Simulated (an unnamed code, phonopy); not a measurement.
## HfN: zero-point energy against volume, fitted and tested on a withheld row

The database entry behind the starting cell differs from later determinations by our own check (about 0.3 % short), so it need not match the best structure at ambient conditions.

System: HfN, 1 Hf and 1 N in the cell, space group Fm-3m. From the study “Grüneisen parameters and expansion of HfN (Fm-3m)”.

Method: DFT LDA, scalar-relativistic, plane waves, PAW; PAW set soft_1 (unnamed code). Settings shared by all rows: cutoff 420 eV. The cell has an odd number of electrons and the run has no spin polarisation, so it is forced to be a metal; the real compound may order or distort.

The table, with one value held back:

```csv
volume (Å³/atom),zero-point energy (meV/atom)
10.816,65.167
10.983,63.463
11.15,?
11.318,60.144
11.485,58.523
11.708,56.402
```

Q: Choose a law, fit it, and give the withheld zero-point energy (volume = 11.15 Å³/atom).

**Law.** The zero-point energy is half the sum of ħω, so with a mean Grüneisen parameter its logarithm is a straight line in u = ln(V/11.318). In symbols, ln E_zp = c0 + c1 u, with zero-point energy in meV/atom.

**Fit.** Least squares on 5 rows: the means are -0.0053778 for u and 4.10522 for ln E_zp; the sums about the means are Sxx = 0.00417867 and Sxy = -0.00760526. So c1 = Sxy/Sxx = -1.82002 and c0 = 4.10522 − c1 × (-0.0053778) = 4.09543.

```csv
volume (Å³/atom),u,ln E_zp,computed,fit,computed − fit
10.816,-0.045368,4.1770,65.167,65.2353,-0.0683
10.983,-0.030046,4.1505,63.463,63.4413,0.0217
11.318,0,4.0967,60.144,60.0652,0.0788
11.485,0.014647,4.0694,58.523,58.4851,0.0379
11.708,0.033878,4.0325,56.402,56.4735,-0.0715
```

The slope gives a mean γ = −c1 = 1.82, weighted by frequency.

**Prediction.** At volume = 11.15 Å³/atom, u = -0.014955, the fit gives ln E_zp = 4.1226, so the law predicts 61.7225 meV/atom. The computed value is 61.789 meV/atom, 0.0665 above the prediction (0.1 % of it). The row lies between fitted rows, so this is an interpolation.

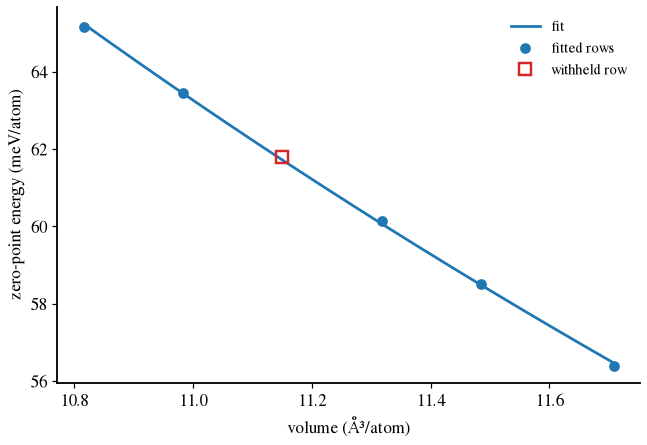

The rows, the fitted law and the withheld row.

Wall times in the study that this comes from, which may hold more runs than are used here (unnamed code, LDA, HfN, 2 atoms, cutoff 420 eV), all on 8 threads of Arm Neoverse V2, shared host:

| run | k-mesh | q-mesh | runs | wall time |
| --- | --- | --- | --- | --- |
| SCF | 8×8×8 | – | 1 | 1.5 s |
| cell relaxation | 8×8×8 | – | 1 | 1 s |
| cell relaxation | 16×16×16 | – | 2 | 2.4 to 2.5 s each |
| DFPT phonons | 16×16×16 | 4×4×4 | 6 | 3.5 to 4 min each |
| SCF | 16×16×16 | – | 5 | 0.68 to 0.9 s each |

[Logs are printed without paths, hosts, clocks, repeated set-up lines and the standing remarks that a program may print on its own settings, such as how far it seeks lower states.]

[Hosts, paths, dates, database ids (printed as entryN), source tags and the programs' standing remarks are cut or masked in the printed files.]

[A step with changed settings may run another functional than the one named; its input shows which.]
